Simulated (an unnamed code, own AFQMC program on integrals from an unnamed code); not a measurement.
# GeO (singlet): AFQMC on the coupled-cluster ladder, cc-pVTZ

How near does AFQMC come to the top of the ladder for GeO (singlet)?

The runs use the unnamed code, Gaussian basis, and an in-house AFQMC program on its integrals; all values are calculated; cc-pVTZ, frozen cores.

The runs, in order: PBE (unrestricted); r2SCAN (unrestricted); PBE0 (unrestricted); B3LYP (unrestricted); wB97M-V (unrestricted); CCSD(T) on RHF; B2PLYP (unrestricted); CCSDT(Q) on RHF; CCSD(T) on RHF; CCSD(T) on RHF; Phaseless AFQMC, CISD trial on RHF; Phaseless AFQMC, single-determinant trial on RHF; UHF; CCSD(T) on UHF; CCSDT(Q) on UHF; Phaseless AFQMC, single-determinant trial on UHF.

3 further runs of the same task are left out: 3 that didn't finish.

## 1. The geometry

The geometry is a PBE0/def2-TZVP stationary point (not a proven minimum) of the parent state, kept for this charge and spin. No spin-orbit coupling is included. The filled d shell of Ge may be among the frozen orbitals whatever the setting's name suggests; the logs give the count.

2 atoms, charge 0, spin multiplicity 1.

Atoms are counted from 1 here; the program's logs count them from 0.

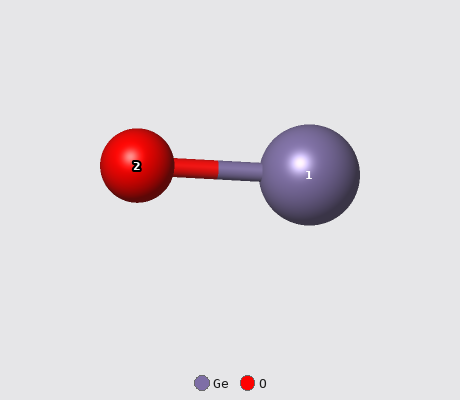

The geometry (germanium purple, oxygen red); atoms are numbered from 1 in the order of the file.

## 2. PBE (unrestricted)

in.yaml

```yaml
crystal:
  periodic: [false, false, false]
  atoms:
    - {symbol: Ge, position_ang: [0.000000, 0.000000, 0.000000]}
    - {symbol: O, position_ang: [0.000000, 0.000000, 1.850446]}
basis:
  gaussian: {orbitals: cc-pVTZ}
magnetization: {spin_polarized: true, initial_magnetization: 0}
hamiltonian: {xc: {name: PBE}}
output: {orbitals: {seedname: orbitals}}
```

Command:

```
$ dft run in.yaml --threads 1 --pin off --events-out ev --progress --plain --max-ram 8192MiB --backend cpu
```

The log of the run:

```text
Functional definition: PBE
  name "PBE"
  cite "Perdew, Burke & Ernzerhof, Phys. Rev. Lett. 77, 3865 (1996) doi:10.1103/PhysRevLett.77.3865"
  parent pbe
  parameter kappa = 0.804
  parameter beta = 0.06672455060314922
  exchange = pbe_x(kappa = kappa, mu = beta*pi^2/3)
  correlation = pbe_c(beta = beta)
524 factors; their error is unknown
mean field evaluation 1: about -58541.5483 eV, gradient 5.9e1 eV
mean field evaluation 2: about -58342.2429 eV, gradient 1.4e2 eV
mean field evaluation 4: about -58536.9042 eV, gradient 6.6e1 eV
mean field evaluation 8: about -58555.9359 eV, gradient 6.3e-1 eV
mean field evaluation 16: about -58555.9308 eV, gradient 3.1e-5 eV
mean field -58555.93079497 eV, -2151.8907660797 hartree, gradient 3.1e-5 eV, S^2 0.000000; 1 other end points of the search recorded, 0 dependent functions left out
reference -58555.93081984 eV, -2151.8907669935 hartree; 20, 20 occupied and 53, 53 virtual orbitals, 524 factors
Total energy: -58555.93081984 eV, -2151.8907669935 hartree
```

It took 1.1 s on 1 thread of AMD EPYC 7R13 (Zen 3), shared host; peak memory 1.6 GiB.

From the report: ⟨S²⟩ of the determinant 0.000 (pure singlet: 0.00).

## 3. r2SCAN (unrestricted)

Edit in.yaml of step 2 so:

```diff
@@ -8,3 +8,2 @@
 magnetization: {spin_polarized: true, initial_magnetization: 0}
-hamiltonian: {xc: {name: PBE}}
-output: {orbitals: {seedname: orbitals}}
+hamiltonian: {xc: {name: r2SCAN}}
```

The command is unchanged.

The log of the run:

```text
Functional definition: r2SCAN
  name "r2SCAN"
  cite "Furness, Kaplan, Ning, Perdew & Sun, J. Phys. Chem. Lett. 11, 8208 (2020) doi:10.1021/acs.jpclett.0c02405"
  cite "Furness, Kaplan, Ning, Perdew & Sun, J. Phys. Chem. Lett. 11, 9248 (2020) doi:10.1021/acs.jpclett.0c03077"
  parent r2scan
  parameter k0 = 0.174
  parameter k1 = 0.065
  parameter a1 = 4.9479
  exchange = r2scan_x(k0 = k0, k1 = k1, a1 = a1)
  correlation = r2scan_c
524 factors; their error is unknown
mean field evaluation 1: about -58551.9257 eV, gradient 5.5e1 eV
mean field evaluation 2: about -58369.5227 eV, gradient 1.3e2 eV
mean field evaluation 4: about -58560.1090 eV, gradient 3.2e1 eV
mean field evaluation 8: about -58564.8914 eV, gradient 3.8e-1 eV
mean field evaluation 16: about -58564.8873 eV, gradient 7.1e-6 eV
mean field -58564.88733501 eV, -2152.2199128551 hartree, gradient 7.2e-6 eV, S^2 0.000000; 2 other end points of the search recorded, 0 dependent functions left out
reference -58564.88734518 eV, -2152.2199132291 hartree; 20, 20 occupied and 53, 53 virtual orbitals, 524 factors
Total energy: -58564.88734518 eV, -2152.2199132291 hartree
```

Wall time 2.8 s (1 thread of AMD EPYC 7R13 (Zen 3), shared host); peak memory 1.6 GiB.

From the report: ⟨S²⟩ of the determinant 0.000 (pure singlet: 0.00).

## 4. PBE0 (unrestricted)

Edit in.yaml of step 3 so:

```diff
@@ -8,2 +8,3 @@
 magnetization: {spin_polarized: true, initial_magnetization: 0}
-hamiltonian: {xc: {name: r2SCAN}}
+hamiltonian: {xc: {name: PBE0}}
+output: {orbitals: {seedname: orbitals}}
```

Same command.

The log of the run:

```text
Functional definition: PBE0
  name "PBE0"
  cite "Adamo & Barone, J. Chem. Phys. 110, 6158 (1999) doi:10.1063/1.478522"
  cite "Perdew, Burke & Ernzerhof, Phys. Rev. Lett. 77, 3865 (1996) doi:10.1103/PhysRevLett.77.3865"
  parent pbe
  parameter a = 0.25
  parameter kappa = 0.804
  parameter beta = 0.06672455060314922
  exchange = (1 - a)*pbe_x(kappa = kappa, mu = beta*pi^2/3) + a*exact_x
  correlation = pbe_c(beta = beta)
581 factors; their error is unknown
mean field evaluation 1: about -58544.6326 eV, gradient 5.2e1 eV
mean field evaluation 2: about -58380.6277 eV, gradient 1.3e2 eV
mean field evaluation 4: about -58556.3019 eV, gradient 4.8e0 eV
mean field evaluation 8: about -58556.4398 eV, gradient 1.7e-1 eV
mean field evaluation 16: about -58556.6513 eV, gradient 4.9e-5 eV
mean field evaluation 32: about -58556.6513 eV, gradient 4.0e-6 eV
mean field -58556.65132884 eV, -2151.9172452109 hartree, gradient 4.0e-6 eV, S^2 0.000000; 2 other end points of the search recorded, 0 dependent functions left out
reference -58556.65134782 eV, -2151.9172459087 hartree; 20, 20 occupied and 53, 53 virtual orbitals, 581 factors
Total energy: -58556.65134782 eV, -2151.9172459087 hartree
```

Run time: 2.5 s. Hardware: 1 thread of AMD EPYC 7R13 (Zen 3), shared host; peak memory 1.6 GiB.

From the report: ⟨S²⟩ of the determinant 0.000 (pure singlet: 0.00).

## 5. B3LYP (unrestricted)

Edit in.yaml of step 4 so:

```diff
@@ -8,3 +8,2 @@
 magnetization: {spin_polarized: true, initial_magnetization: 0}
-hamiltonian: {xc: {name: PBE0}}
-output: {orbitals: {seedname: orbitals}}
+hamiltonian: {xc: {name: B3LYP}}
```

Same command.

The log of the run, shortened:

```text
Functional definition: B3LYP
  name "B3LYP"
  cite "Stephens, Devlin, Chabalowski & Frisch, J. Phys. Chem. 98, 11623 (1994) doi:10.1021/j100096a001"
  cite "Becke, Phys. Rev. A 38, 3098 (1988) doi:10.1103/PhysRevA.38.3098"
  cite "Lee, Yang & Parr, Phys. Rev. B 37, 785 (1988) doi:10.1103/PhysRevB.37.785"
  cite "Vosko, Wilk & Nusair, Can. J. Phys. 58, 1200 (1980) doi:10.1139/p80-159"
[...]
581 factors; their error is unknown
[...]
mean field -58567.50889271 eV, -2152.3162533239 hartree, gradient 1.6e-5 eV, S^2 0.000000; 1 other end points of the search recorded, 0 dependent functions left out
reference -58567.50905186 eV, -2152.3162591724 hartree; 20, 20 occupied and 53, 53 virtual orbitals, 581 factors
Total energy: -58567.50905186 eV, -2152.3162591724 hartree
```

Wall time 1.5 s (1 thread of AMD EPYC 7R13 (Zen 3), shared host); peak memory 1.6 GiB.

From the report: ⟨S²⟩ of the determinant 0.000 (pure singlet: 0.00).

## 6. wB97M-V (unrestricted)

Edit in.yaml of step 5 so:

```diff
@@ -8,2 +8,3 @@
 magnetization: {spin_polarized: true, initial_magnetization: 0}
-hamiltonian: {xc: {name: B3LYP}}
+hamiltonian: {xc: {name: wB97M-V}}
+output: {orbitals: {seedname: orbitals}}
```

Same command.

The log of the run, shortened:

```text
Functional definition: wB97M-V
  name "wB97M-V"
  cite "Mardirossian & Head-Gordon, J. Chem. Phys. 144, 214110 (2016) doi:10.1063/1.4952647"
  cite "Becke, J. Chem. Phys. 107, 8554 (1997) doi:10.1063/1.475007"
  cite "Vydrov & Van Voorhis, J. Chem. Phys. 133, 244103 (2010) doi:10.1063/1.3521275"
  # Of w^i u^j: cxij and so on, Table III.
[...]
  gx(w, u) = 1 - cx + cx01*u + cx10*w
  gss(w, u) = css00 + css04*u^4 + css10*w + css20*w^2 + css43*w^4*u^3
  gos(w, u) = cos00 + cos10*w + (cos20 + cos21*u)*w^2 + (cos60 + cos61*u)*w^6
[...]
      + integral(e_c_pw_mod_opposite_spin*gos(b97_w_opposite, b97_u_opposite)) + vv10(b, c)
574 factors; their error is unknown
98 factors; integrals over basis functions are off by at most 1.2e-4 eV
[...]
mean field -58562.48489946 eV, -2152.1316249771 hartree, gradient 5.5e-6 eV, S^2 0.000000; 1 other end points of the search recorded, 0 dependent functions left out
reference -58562.48493043 eV, -2152.1316261152 hartree; 20, 20 occupied and 53, 53 virtual orbitals, 574 factors
Total energy: -58562.48493043 eV, -2152.1316261152 hartree
```

Wall time 6.5 s (1 thread of AMD EPYC 7R13 (Zen 3), shared host); peak memory 1.6 GiB.

From the report: ⟨S²⟩ of the determinant 0.000 (pure singlet: 0.00).

## 7. CCSD(T) on RHF

in.yaml

```yaml
crystal:
  periodic: [false, false, false]
  atoms:
    - {symbol: Ge, position_ang: [0.000000, 0.000000, 0.000000]}
    - {symbol: O, position_ang: [0.000000, 0.000000, 1.850446]}
basis:
  gaussian: {orbitals: cc-pVTZ}
magnetization: {spin_polarized: false}
correlation: {method: ccsd_t, electrons: outside_noble_gas, hamiltonian_folder: ham}
```

Command:

```
$ dft run in.yaml --threads 1 --pin off --events-out ev --progress --plain --max-ram 24576MiB --backend cuda --devices 0, --max-vram 18GiB
```

The log of the run, shortened:

```text
Functional definition: HF
  name "HF"
  cite "Fock, Z. Phys. 61, 126 (1930) doi:10.1007/BF01340294"
  parent pbe
[...]
468 factors; integrals over basis functions are off by at most 1.3e-3 eV
[...]
mean field -58510.95092063 eV, -2150.2377861860 hartree, gradient 2.2e-6 eV, S^2 0.000000; 0 other end points of the search recorded, 0 dependent functions left out; unrestricted orbitals would lower it
15 core orbitals not correlated: weight in the atoms' cores, before any rotation towards them, 0.998 or more for the frozen orbitals, at most 0.002 for the correlated occupied ones
reference -58510.95092063 eV, -2150.2377861860 hartree; 5, 5 occupied and 53, 53 virtual orbitals, 468 factors
second order -10.11252131 eV of doubles, -0.00000000 eV of singles
cycle   1  -8.67896579 eV  change     1.4e0 eV  update   2.6e-1
[...]
cycle  12  -9.65421387 eV  change   -3.6e-6 eV  update   7.4e-6
perturbative correction -0.73757972 eV, -0.0271055547 hartree
Total energy: -58521.34271422 eV, -2150.6196775567 hartree
```

Wall time 20 s (1 × NVIDIA H100 80GB HBM3 with 1 thread of AMD EPYC 7R13 (Zen 3), shared host); peak host memory 1.6 GiB.

From the report: correlation -10.3918 eV; T1 0.051; largest double amplitude 0.08.

This run also writes the integrals to the folder ham.

## 8. B2PLYP (unrestricted)

in.yaml

```yaml
crystal:
  periodic: [false, false, false]
  atoms:
    - {symbol: Ge, position_ang: [0.000000, 0.000000, 0.000000]}
    - {symbol: O, position_ang: [0.000000, 0.000000, 1.850446]}
basis:
  gaussian: {orbitals: cc-pVTZ}
magnetization: {spin_polarized: true, initial_magnetization: 0}
hamiltonian: {xc: {name: B2PLYP}}
correlation: {electrons: outside_noble_gas}
```

Command:

```
$ dft run in.yaml --threads 1 --pin off --events-out ev --progress --plain --max-ram 8192MiB --backend cpu
```

The log of the run, shortened:

```text
Functional definition: B2PLYP
  name "B2PLYP"
  cite "Grimme, J. Chem. Phys. 124, 034108 (2006) doi:10.1063/1.2148954"
  cite "Becke, Phys. Rev. A 38, 3098 (1988) doi:10.1103/PhysRevA.38.3098"
  cite "Lee, Yang & Parr, Phys. Rev. B 37, 785 (1988) doi:10.1103/PhysRevB.37.785"
[...]
468 factors; integrals over basis functions are off by at most 1.3e-3 eV
[...]
mean field -58550.52855984 eV, -2151.6922376006 hartree, gradient 5.2e-6 eV, S^2 0.000000; 6 other end points of the search recorded, 0 dependent functions left out
15 core orbitals not correlated: weight in the atoms' cores, before any rotation towards them, 0.997 or more for the frozen orbitals, at most 0.003 for the correlated occupied ones
reference -58550.52866124 eV, -2151.6922413268 hartree; 5, 5 occupied and 53, 53 virtual orbitals, 468 factors
second order -13.62706065 eV of doubles, -0.00000000 eV of singles
Total energy: -58554.20796761 eV, -2151.8274533422 hartree
```

Run time: 6.5 s. Hardware: 1 thread of AMD EPYC 7R13 (Zen 3), shared host; peak memory 1.6 GiB.

From the report: ⟨S²⟩ of the determinant 0.000 (pure singlet: 0.00).

## 9. CCSDT(Q) on RHF

in.yaml

```yaml
crystal:
  periodic: [false, false, false]
  atoms:
    - {symbol: Ge, position_ang: [0.000000, 0.000000, 0.000000]}
    - {symbol: O, position_ang: [0.000000, 0.000000, 1.850446]}
basis:
  gaussian: {orbitals: cc-pVTZ}
magnetization: {spin_polarized: false}
correlation: {method: ccsdt_q, electrons: outside_noble_gas}
```

Command:

```
$ dft run in.yaml --threads 1 --pin off --events-out ev --progress --plain --max-ram 24576MiB --backend cuda --devices 0, --max-vram 18GiB
```

The log of the run, shortened:

```text
Functional definition: HF
  name "HF"
  cite "Fock, Z. Phys. 61, 126 (1930) doi:10.1007/BF01340294"
  parent pbe
[...]
820 factors; integrals over basis functions are off by at most 2.3e-7 eV
[...]
mean field -58510.95100883 eV, -2150.2377894275 hartree, gradient 2.0e-6 eV, S^2 0.000000; 0 other end points of the search recorded, 0 dependent functions left out; unrestricted orbitals would lower it
15 core orbitals not correlated: weight in the atoms' cores, before any rotation towards them, 0.998 or more for the frozen orbitals, at most 0.002 for the correlated occupied ones
reference -58510.95100883 eV, -2150.2377894275 hartree; 5, 5 occupied and 53, 53 virtual orbitals, 820 factors
second order -10.11254329 eV of doubles, -0.00000000 eV of singles
cycle   1  -8.67896201 eV  change     1.4e0 eV  update   2.8e-1
[...]
cycle  19  -10.38220149 eV  change    1.3e-7 eV  update   7.6e-7
perturbative correction -0.12464731 eV, -0.0045807043 hartree
Total energy: -58521.45785764 eV, -2150.6239089994 hartree
```

Run time: 19 s. Hardware: 1 × NVIDIA H100 80GB HBM3 with 1 thread of AMD EPYC 7R13 (Zen 3), shared host; peak host memory 1.6 GiB.

From the report: correlation -10.5068 eV; T1 0.056; largest double amplitude 0.12.

## 10. CCSD(T) on RHF

Edit in.yaml of step 9 so:

```diff
@@ -6,4 +6,4 @@
 basis:
-  gaussian: {orbitals: cc-pVTZ}
+  gaussian: {orbitals: def2-TZVPP}
 magnetization: {spin_polarized: false}
-correlation: {method: ccsdt_q, electrons: outside_noble_gas}
+correlation: {method: ccsd_t, electrons: outside_noble_gas}
```

Launched as before.

The log of the run, shortened:

```text
Functional definition: HF
  name "HF"
  cite "Fock, Z. Phys. 61, 126 (1930) doi:10.1007/BF01340294"
  parent pbe
[...]
525 factors; integrals over basis functions are off by at most 1.1e-3 eV
[...]
mean field -58510.01821179 eV, -2150.2035097684 hartree, gradient 2.1e-6 eV, S^2 0.000000; 0 other end points of the search recorded, 0 dependent functions left out; unrestricted orbitals would lower it
15 core orbitals not correlated: weight in the atoms' cores, before any rotation towards them, 0.998 or more for the frozen orbitals, at most 0.002 for the correlated occupied ones
reference -58510.01821179 eV, -2150.2035097684 hartree; 5, 5 occupied and 59, 59 virtual orbitals, 525 factors
second order -10.06991961 eV of doubles, -0.00000000 eV of singles
cycle   1  -8.66199871 eV  change     1.4e0 eV  update   2.5e-1
[...]
cycle  12  -9.62007761 eV  change   -3.9e-6 eV  update   7.7e-6
perturbative correction -0.72621039 eV, -0.0266877394 hartree
Total energy: -58520.36449978 eV, -2150.5837288392 hartree
```

Wall time 17 s (1 × NVIDIA H100 80GB HBM3 with 1 thread of AMD EPYC 7R13 (Zen 3), shared host); peak host memory 1.6 GiB.

From the report: correlation -10.3463 eV; T1 0.051; largest double amplitude 0.08.

## 11. CCSD(T) on RHF

Edit in.yaml of step 10 so:

```diff
@@ -6,3 +6,3 @@
 basis:
-  gaussian: {orbitals: def2-TZVPP}
+  gaussian: {orbitals: "def2-QZVPP.json"}
 magnetization: {spin_polarized: false}
```

The command is unchanged.

The log of the run, shortened:

```text
Functional definition: HF
  name "HF"
  cite "Fock, Z. Phys. 61, 126 (1930) doi:10.1007/BF01340294"
  parent pbe
[...]
981 factors; integrals over basis functions are off by at most 9.1e-4 eV
[...]
mean field -58511.26066336 eV, -2150.2491690217 hartree, gradient 1.9e-6 eV, S^2 0.000000; 0 other end points of the search recorded, 0 dependent functions left out; unrestricted orbitals would lower it
[...]
15 core orbitals not correlated: weight in the atoms' cores, before any rotation towards them, 0.998 or more for the frozen orbitals, at most 0.002 for the correlated occupied ones
reference -58511.26066336 eV, -2150.2491690217 hartree; 5, 5 occupied and 126, 126 virtual orbitals, 981 factors
second order -10.73992584 eV of doubles, -0.00000000 eV of singles
cycle   1  -9.20404611 eV  change     1.5e0 eV  update   2.5e-1
[...]
cycle  12  -10.16082974 eV  change    6.1e-7 eV  update   8.4e-6
perturbative correction -0.78037214 eV, -0.0286781473 hartree
Total energy: -58522.20186525 eV, -2150.6512507747 hartree
```

Wall time 18 s (1 × NVIDIA H100 80GB HBM3 with 1 thread of AMD EPYC 7R13 (Zen 3), shared host); peak host memory 1.6 GiB.

From the report: correlation -10.9412 eV; T1 0.048; largest double amplitude 0.08.

## 12. Phaseless AFQMC, CISD trial on RHF

It reads the integrals that the CCSD(T) run on this determinant wrote.

Command:

```
$ afqmc ham --method phaseless --trial cisd --walkers 4000 --populations 20 --least-time 60 --time-step 0.005 --steps-per-block 50 --equilibration-blocks 28 --max-blocks 4000 --target-error 0.00019 --factor-cut 1e-05 --seed 3551 --release-times 0.24,0.51,0.99,1.62,2.4 --release-step 0.03 --release-every 3 --taylor-order 6
```

The log of the run:

```text
orbitals 58  electrons 5 5  factors 409 of 468
reference energy -2150.23778619 Eh
CCSD correlation -0.35478632 Eh in 14 cycles, weight of the determinant in the CISD state 0.8262
energy of the start -2150.592575 Eh
 block  time / (1/Eh)  mean weight  energy / Eh
     1     0.250  0.9999  -2150.591821
     2     0.500  1.0003  -2150.598907
     3     0.750  0.9998  -2150.603944
     4     1.000  1.0003  -2150.607594
     5     1.250  1.0005  -2150.608529
     6     1.500  0.9998  -2150.611660
     7     1.750  1.0002  -2150.615535
     8     2.000  1.0001  -2150.619014
     9     2.250  0.9999  -2150.618456
    10     2.500  1.0001  -2150.620286
    13     3.250  1.0002  -2150.618561
    17     4.250  1.0003  -2150.622137
    21     5.250  1.0004  -2150.620783
    25     6.250  1.0001  -2150.619330
    29     7.250  0.9996  -2150.619503
    33     8.250  1.0000  -2150.620398
    37     9.250  0.9996  -2150.617104
    41    10.250  0.9996  -2150.620192
    45    11.250  1.0001  -2150.618109
    49    12.250  1.0001  -2150.618891
    53    13.250  1.0005  -2150.619763
    57    14.250  1.0000  -2150.618653
    61    15.250  1.0001  -2150.618344
    65    16.250  0.9999  -2150.617397
    69    17.250  0.9999  -2150.616157
    73    18.250  0.9994  -2150.619487
    77    19.250  1.0003  -2150.617279
    81    20.250  1.0000  -2150.622509
    85    21.250  1.0000  -2150.617898
    89    22.250  1.0003  -2150.619111
    93    23.250  0.9999  -2150.615730
    97    24.250  1.0004  -2150.618820
   101    25.250  1.0000  -2150.616854
   105    26.250  0.9997  -2150.618064
   109    27.250  1.0000  -2150.620173
   113    28.250  1.0007  -2150.620047
   117    29.250  0.9999  -2150.620561
   121    30.250  1.0003  -2150.618249
   125    31.250  0.9994  -2150.617083
   129    32.250  0.9999  -2150.621335
   133    33.250  1.0004  -2150.622166
   137    34.250  1.0001  -2150.621752
   141    35.250  1.0003  -2150.621202
   145    36.250  1.0002  -2150.620182
   149    37.250  1.0000  -2150.626547
   153    38.250  1.0003  -2150.620529
   157    39.250  1.0002  -2150.619254
   161    40.250  1.0000  -2150.621636
   165    41.250  1.0003  -2150.621404
   169    42.250  1.0006  -2150.622222
   173    43.250  1.0001  -2150.618580
   177    44.250  1.0002  -2150.621168
   181    45.250  1.0002  -2150.619806
   185    46.250  0.9998  -2150.618676
   189    47.250  1.0000  -2150.616098
   193    48.250  1.0007  -2150.618719
error from the spread of 20 populations
released: time / (1/Eh)  energy / Eh  error  mean overlap
  0.24  -2150.620316  0.000371  0.9982
  0.51  -2150.621078  0.000230  0.9940
  0.99  -2150.621450  0.000277  0.9892
  1.62  -2150.621210  0.000364  0.9829
  2.40  -2150.621873  0.000445  0.9753
energy -2150.619850 +/- 0.000333 Eh
```

Energy -58521.3474 ± 0.0091 eV. Caveats: constraint bias not in the error; error above the target.

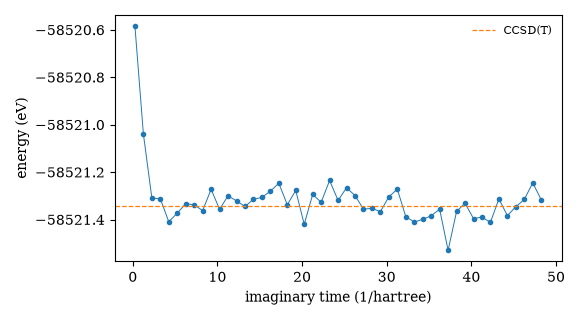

Block energies along the walk.

(Continued in part 2 of 2.)
